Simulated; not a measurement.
The crystal is In2S3 (R-3c).

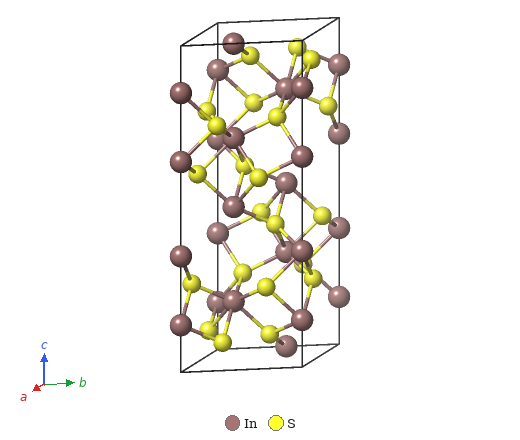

The structure (indium brown, sulfur yellow). Some periodic images of atoms are drawn too.

```
In S
1.0
     3.28050    1.89400    5.85667
    -3.28050    1.89400    5.85667
     0.00000   -3.78800    5.85667
In S
4 6
Direct
  0.35549 0.35549 0.35549
  0.14451 0.14451 0.14451
  0.64451 0.64451 0.64451
  0.85549 0.85549 0.85549
  0.54711 0.95289 0.25000
  0.25000 0.54711 0.95289
  0.95289 0.25000 0.54711
  0.45289 0.04711 0.75000
  0.75000 0.45289 0.04711
  0.04711 0.75000 0.45289
```

Geometry: measured cell, ions relaxed with PBEsol. The runs that relaxed it are not among those shown. PAW set soft_2, made with PBE.

Gaps computed with an electronic-structure code without a self-energy: PBEsol 0.49 eV, HSE06 1.56 eV and PBE0 2.20 eV. The mean ε∞ by PBEsol perturbation theory is 9.42.

**Question.** What gap should G0W0 on PBEsol give (4×4×4 mesh, 1098 empty bands, screening to 170 eV, default PAW files)?

About 1.23 eV: on its mesh the run moves the gap from 0.56 eV by +0.73 eV, and the mesh misses the edges by 0.07 eV. Among the scalar-relativistic levels given, HSE06 is nearest (+0.33 eV). One-shot corrections scale roughly with one over ε∞, here 0.11. Bands and cutoff are finite, so the gap is not at the basis limit. The miss can reach some tenths of an eV and take either sign; the mesh is an error of its own. The many-body steps are scalar-relativistic: spin-orbit coupling is not in them.

Wall times in the study that this comes from, which may hold more runs than are used here (In2S3, 10 atoms, k-mesh 4×4×4, cutoff 420 eV), all on 1 × NVIDIA H100 80GB HBM3 (shared by up to 6 runs) with 3 threads of AMD EPYC 7R13 (Zen 3), shared host:

| run | level | empty bands | screening cutoff | frequencies | wall time |
| --- | --- | --- | --- | --- | --- |
| SCF and bands | PBEsol | – | – | – | 12 s |
| G0W0 | PBEsol | 1098 | 170 eV | contour deformation | 3.3 min |
| SCF and bands | HSE06 | – | – | – | 66 s |
| dielectric response | PBEsol | – | – | – | 55 s |
| SCF and bands | PBE0 | – | – | – | 61 s |

[Paths, hosts, dates, memory and timing lines, banners, echoed tables and standing remarks are left out of the program output.]

[Logs are printed without paths, hosts, clocks, repeated set-up lines and the standing remarks that a program may print on its own settings, such as how far it seeks lower states.]

[Runs of the session that timed out or met a known fault of the program may be left out.]

[Cells called generated may have been cut or substituted from an entry of the Crystallography Open Database or the Materials Project.]

[Hosts, paths, dates, database ids (printed as entryN), source tags and the programs' standing remarks are cut or masked in the printed files.]
